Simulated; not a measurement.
# CaO (Fm-3m): Si_Ca, q = +2, part 2 of 2

Aim: the structure, spin and electronic states of Si_Ca in CaO (Fm-3m) with charge +2. The model is a cell of 64 host atoms with 1 Ca taken out and 1 Si put in.

Plane-wave PAW DFT, PBE; relaxation and single points of a defect supercell at fixed charge in a uniform background.

So far: The structure; Geometry, PBE.

### 2. Geometry, PBE (continued)

Level of this step: plane-wave PAW DFT, PBE; relaxation of all atoms of a defect supercell at fixed charge in a uniform background; PAW set soft_1.

The steps of the relaxation:

```
step  energy less that of the first step (eV)  largest force component (eV/Å)
   1                                   0.0000                          1.6306
   2                                  -2.3472                          2.0049
   3                                  -4.0256                          1.0676
   4                                  -4.6704                          1.6437
   5                                  -4.9241                          0.1382
   6                                  -4.9318                          0.0661
   7                                  -4.9339                          0.0499
   8                                  -4.9353                          0.0497
   9                                  -4.9401                          0.0747
  10                                  -4.9656                          0.2871
  11                                  -5.0993                          0.7263
  12                                  -5.2611                          0.3427
  13                                  -5.3187                          0.1632
  14                                  -5.3246                          0.0456
  15                                  -5.3262                          0.0272
  16                                  -5.3262                          0.0027
```

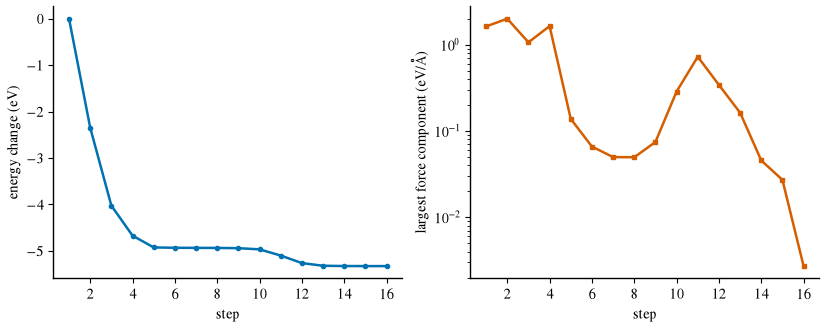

Energy and largest force along the relaxation.

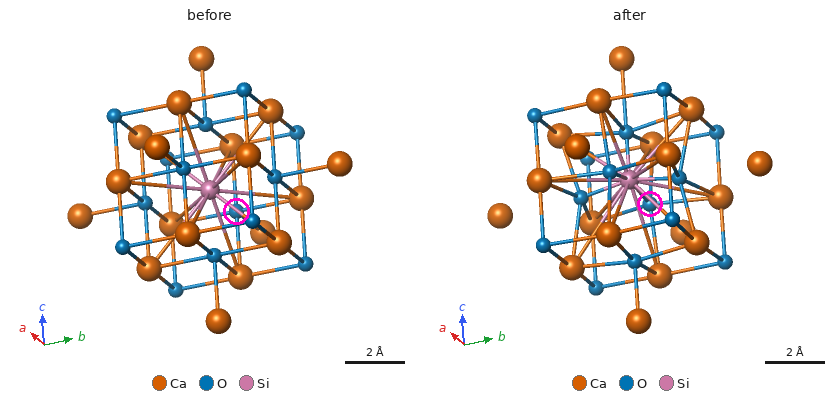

Before and after: the atoms that start within 5 Å of the centre. O31, which moves most, is ringed if it is among them. Bonds to atoms that aren't drawn are left out.

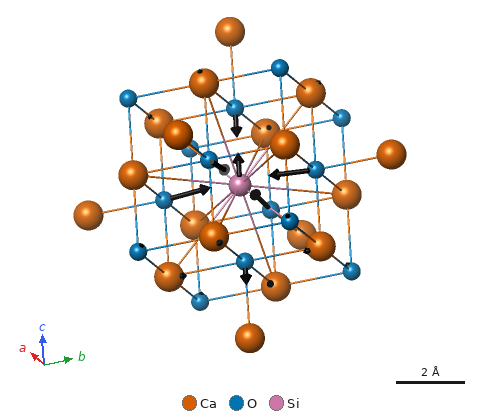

Displacements in the relaxation from the typed sites near the centre, exaggerated, the mean shift taken out; the longest in the cell stands for 0.59 Å.

The atoms that moved most (Å, from the sites as typed, ahead of the random displacement, the mean shift of all atoms taken out):

```
atom      dx      dy      dz  length
 O31   0.592   0.001   0.042   0.593
 O46   0.001   0.591   0.042   0.593
 O62   0.001  -0.588   0.043   0.590
 O63  -0.588   0.001   0.043   0.590
Si57   0.001   0.000   0.345   0.345
 O61   0.001   0.001  -0.329   0.329
 O53   0.000   0.000  -0.248   0.248
 O45   0.000   0.000  -0.102   0.102
```

The largest force component ends at 0.0027 eV/Å, within the tolerance of 0.008 eV/Å. The energy fell by 5.33 eV, counted from the randomly displaced start.

Neighbours of Si57 at the end:

```
atom  distance (Å)
 O61         1.741
 O31         1.849
 O46         1.849
 O62         1.851
 O63         1.851
 O53         3.008
Ca59         3.225
Ca58         3.225
Ca42         3.226
Ca27         3.226
```

Among the atoms that came to bonding distance: O31–Si57 1.85 Å (from 2.42); O46–Si57 1.85 Å (from 2.42); O61–Si57 1.74 Å (from 2.42).

### 3. Levels and charges at this geometry

The relaxed structure is kept and the sampling changed to a 2×2×2 shifted mesh. This run also reports how far each state near the gap is spread.

The sampling is now a 2×2×2 shifted mesh.

qp2.point/input.yaml reads:

```yaml
crystal:
  checkpoint: "../qp2.relax_smeared.run"
  host: checkpoint
total_charge: 2
basis:
  ecutwfc: 420
  xc_grid: 2
hamiltonian:
  xc: pbe
  pseudopotentials: { kind: paw, paw: { folder: soft_1 } }
kpoints:
  mp_grid: { grid: [2, 2, 2], shift: [0.5, 0.5, 0.5] }
scf:
  occupations: { method: fermi_dirac, width: 0.01 }
  max_iter: 60
output:
  forces: true
  eigenvalues: true
  charged_corrections:
    epsilon: 3.79
    static_epsilon: 16.74
    defect_position: [0.5, 0.5, 0.5]
  eigenstates: { localisation: true }
  populations: true
  band_densities: [{ bands: [v1, v1] }, { bands: [c1, c1] }]
  write_density: true
  write_potential: true
  volumetric_format: npy
checkpoint:
  read: "../qp2.relax_smeared.run"
  write: "../qp2.point.run"
  compress: false
  write_wavefunctions: false
  write_every: 100000
```

Command:

```sh
dft run input.yaml --threads 4 --pin off --max-ram 7536MiB --backend cpu --events-out ev --progress --plain --runs-dir out
```

Numbers of over 12 decimals in the logs are rounded to 6 here.

What it wrote:

```text
[...]
crystal.checkpoint: the structure is that of <dir>, a `relax` run, at its step 16: its result, under pbe at a charge of 2 e; 64 atoms read, 0 with a starting moment; crystal.structure_sha256 for this input is
[...]
Crystal: 64 atoms, lattice volume = 901.547 Å³
Basis set: ecut = 420 eV, 17557 PW (Γ), exchange–correlation on 144×144×144 points (8 copies of the dense FFT grid, shifted against one another)
Bands: 316, of which v1, the nominal top of the filled ones, is band 252 counted from 1 (251 counted from 0)
Symmetry: 1 space group operations
[...]
k-points: 4 of 8 (time reversal used)
[...]
Stability of the state it starts from, as read at its close in the unpolarized treatment: not read negative (Ritz values of 1 − χ₀K, real part plus size of imaginary part, from 1.1 to 2.0, by its mixing steps under no symmetry)
[...]
iter 1 solved again at ethr=1.52e-5 eV; its pass at ethr=3.10e-3 eV (dr2=7.65e-2 eV) is discarded
[...]
SCF iter   8: F=-75242.150193 eV  HF=-75242.150193 eV  |F-HF|=5.68e-9  |Δ(HF+E_count)|=   4.69e-8  Δρ=1.10e-6  dr2=9.06e-9  ethr=1.98e-11  ⟨swp⟩=6.0  Hψ=6744  notcnv=0
SCF 1 converged in 8 iterations: F = -75242.150193 eV  dr2 = 9.06e-9
[...]
SCF converged after 8 iterations
Free energy (F): -75242.150193 eV
[...]
Internal energy: -75242.150193 eV  (E = F + TS)
E sigma→0 (E₀):  -75242.150193 eV
Fermi energy:    9.380357 eV
[...]
--- Forces (eV/Å), atoms counted from 1 ---
  atom   1  Ca     0.00012907    -0.00016660    -0.02098910
  atom   2  Ca    -0.00001020    -0.00048279     0.02602707
  [... 16 atoms left out ...]
  atom  19  Ca     0.01979593     0.00025657    -0.01979121
  [... 11 atoms left out ...]
  atom  31  O     -0.11608459    -0.00028517    -0.00120523
  [... 2 atoms left out ...]
  atom  34  Ca     0.00023689     0.01991450    -0.01982823
  [... 11 atoms left out ...]
  atom  46  O     -0.00058650    -0.11619786    -0.00130319
  [... 3 atoms left out ...]
  atom  50  Ca     0.00025072    -0.01881828    -0.01924292
  [... 2 atoms left out ...]
  atom  53  O     -0.00041292    -0.00039053     0.12009483
  [... 3 atoms left out ...]
  atom  57  Si     0.00040504     0.00020113    -0.01444824
  [... 3 atoms left out ...]
  atom  61  O     -0.00051038    -0.00039498     0.12879268
  atom  62  O     -0.00060919     0.11501093    -0.00133031
  atom  63  O      0.11529434    -0.00027811    -0.00133683
  [... 1 atom left out ...]
  max |Σ_I F_I| component: 2.39e-5 eV/Å
--- Charged-cell corrections in eV (Makov–Payne, q = +2.000 e, ε = 3.790 of the electrons, 16.740 with the ions) ---
[...]
E_corr1          = +2.231780  (monopole, q²α_M/2εL)
  F Makov-Payne    = n/a  (the rows are of the electrons' constant alone; dft place-levels tells what screens the charge)
[...]
--- Band table (eV) ---
[...]
[... further k-points left out ...]
--- Löwdin populations: 64 sites ---
  site symbol       q [e]
     0     Ca      8.3559
     1     Ca      8.3551
  [... 16 atoms left out ...]
    18     Ca      8.3489
  [... 11 atoms left out ...]
    30      O      7.0745
  [... 2 atoms left out ...]
    33     Ca      8.3489
  [... 11 atoms left out ...]
    45      O      7.0746
  [... 3 atoms left out ...]
    49     Ca      8.3489
  [... 2 atoms left out ...]
    52      O      7.3049
  [... 3 atoms left out ...]
    56     Si      2.6086
  [... 3 atoms left out ...]
    60      O      7.0716
    61      O      7.0749
    62      O      7.0750
  [... 1 atom left out ...]
  spilling = 0.018835 (of n_electrons = 504.000000)
--- Band densities, each state counted as filled ---
  window                                       electrons  max residual (eV)  cut levels
  bands: [v1, v1]                               2.000000             1.3e-9           0
  bands: [c1, c1]                               2.000000             8.4e-5           0
```

Wall time 1.8 min (4 threads of Arm Neoverse V2, shared host); peak memory 4.9 GiB.

Under PBE at a 2×2×2 shifted mesh the largest force component on this structure is 0.13 eV/Å, so it isn't at rest in these settings.

States next to the filling edge at the first k-point, on the run's own zero (eigenstates.tsv). The participation number counts the atoms that a state is spread over, of 64; bands count from 0.

```
spin  band  energy (eV)  occupation  participation  largest share on  share
both   246        7.118        2.00           28.7               O22   0.05
both   247        7.149        2.00           20.6               O53   0.16
both   248        7.157        2.00           28.2                O8   0.07
both   249        7.256        2.00           15.0               O62   0.12
both   250        7.294        2.00           31.0                O5   0.05
both   251        7.322        2.00           31.5                O8   0.05
both   252       11.438        0.00           18.0              Ca25   0.12
both   253       11.582        0.00           38.4              Ca25   0.06
both   254       11.653        0.00           48.5              Ca25   0.05
both   255       11.684        0.00           51.1              Ca25   0.04
both   256       12.090        0.00           46.0              Ca25   0.05
```

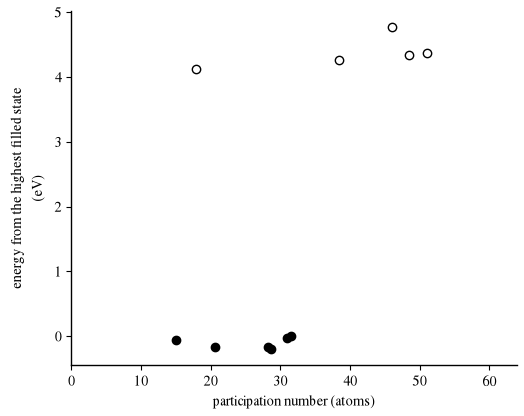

States next to the filling edge at the first k-point: energy against spread. Filled marks are occupied, open marks empty.

Under PBE at the first k-point of a 2×2×2 shifted mesh, the highest filled state is spread over 32 of 64 atoms, and the lowest empty one, 4.12 eV above it, is spread over 18 of 64 atoms.

Löwdin populations of the atoms near the centre, and their excess over far atoms of the same element, which can also hold differences between inequivalent host sites (the log counts sites from 0):

```
atom  distance from the centre (Å)  electrons  excess
Si57                          0.34      2.609       -
 O31                          1.82      7.075  -0.248
 O46                          1.82      7.075  -0.248
 O62                          1.83      7.075  -0.247
 O63                          1.83      7.075  -0.247
 O61                          2.08      7.072  -0.251
 O53                          2.67      7.305  -0.017
Ca19                          3.36      8.349  -0.006
```

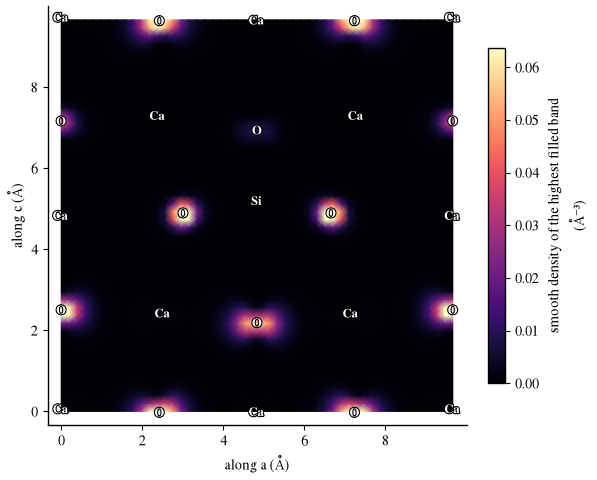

Smooth density of the highest filled band in the ac plane at fractional y = 0.500, through the centre, with atoms of Ca and O and Si within 0.45 Å of it.

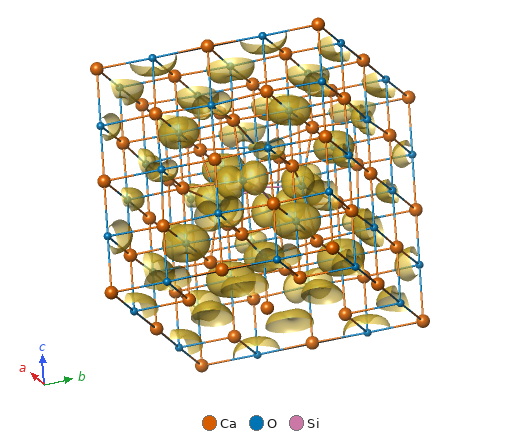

Surface of smooth density of the highest filled band = 0.0062 Å⁻³, which holds about 70 % of the integral of its size.

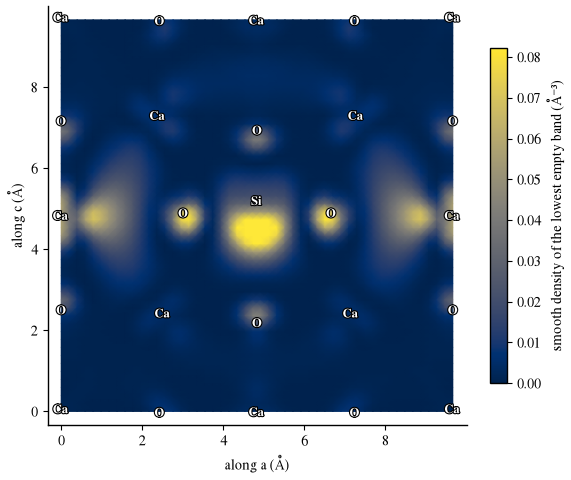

Smooth density of the lowest empty band in the ac plane at fractional y = 0.500, through the centre, with atoms of Ca and O and Si within 0.45 Å of it.

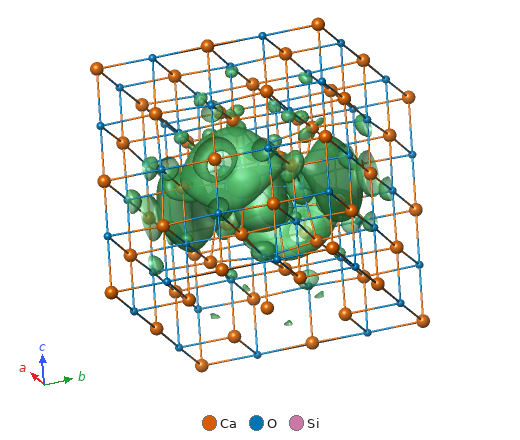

Surface of smooth density of the lowest empty band = 0.0064 Å⁻³, which holds about 70 % of the integral of its size.

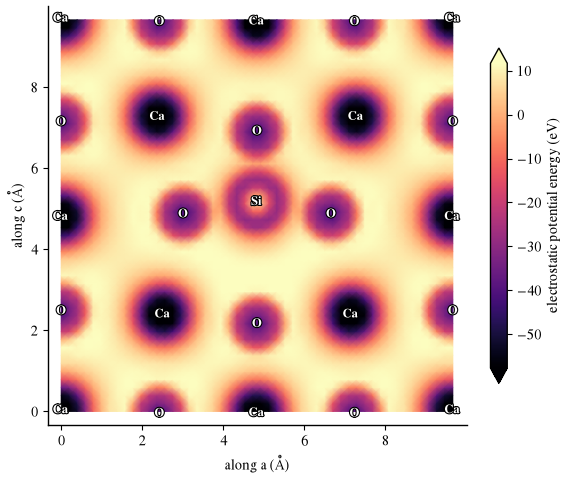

Electrostatic potential energy in the ac plane at fractional y = 0.500, through the centre, with atoms of Ca and O and Si within 0.45 Å of it. With pseudopotentials it is smooth inside the atoms' cores, unlike the true potential.

From the caveats of place-levels on the PBE run of this state at a 2×2×2 shifted mesh, each cut to its opening words:

- charge +2: it parts from the run at its places by a charge that spreads by about 3.6 Å along one vector (1.7 Å or more is wide), by its potential at epsilon 3.79, taken [...]
- charge +2: its displacements don't fall off away from the defect: farther atoms stand 0.028 Å off the host's places

### 4. What came out

```json
{
  "charge": "+2",
  "total moment": "none, the run has no spin polarisation",
  "energy gained in the first finished relaxation of this state as set up": "5.33 eV, from the randomly displaced start",
  "largest displacement from the ideal sites": "0.59 Å",
  "neighbours of Si57": "O 1.74, O 1.85, O 1.85, O 1.85, O 1.85, O 3.01 Å",
  "move of Si57 off its site": "0.35 Å",
  "highest filled state at the first k-point": "spread over 32 of 64 atoms",
  "lowest empty state at the first k-point": "4.12 eV above it, spread over 18 of 64 atoms"
}
```

**Reading.** At charge +2 the cell relaxes by 5.33 eV from its start (a figure that depends in part on that start) in its first finished relaxation; after the last one (PBE) atoms stand up to 0.59 Å from the ideal sites; at the first k-point the highest filled state is spread over 32 of 64 atoms and the lowest empty one lies 4.12 eV above it. place-levels (PBE) holds charge +2 at 0 μB. The energy fell by 5.326 eV from the randomly displaced start; against the sites as typed, O31 ends farthest off, by 0.59 Å, once the mean shift is taken out. Against a neutral run at the same places, place-levels reads the difference in charge as wide (3.56 Å where it is widest against the cell, wide from 1.67 Å); the carrier so read can be that of either run. What this leaves open: PBE makes the gap too small and tends to spread out bound carriers; force components of up to 0.13 eV/Å remain in a run at the final settings.

[Logs are printed without paths, hosts, clocks, repeated set-up lines and the standing remarks that a program may print on its own settings, such as how far it seeks lower states.]

[Hosts, paths, dates, database ids (printed as entryN), source tags and the programs' standing remarks are cut or masked in the printed files.]

[A defect's name tells the site on which it was built; relaxed atoms can leave that site.]

[For some hosts the program warned that the k-mesh of the response run may be too coarse for force constants and the static dielectric constant; such warnings are not shown here.]
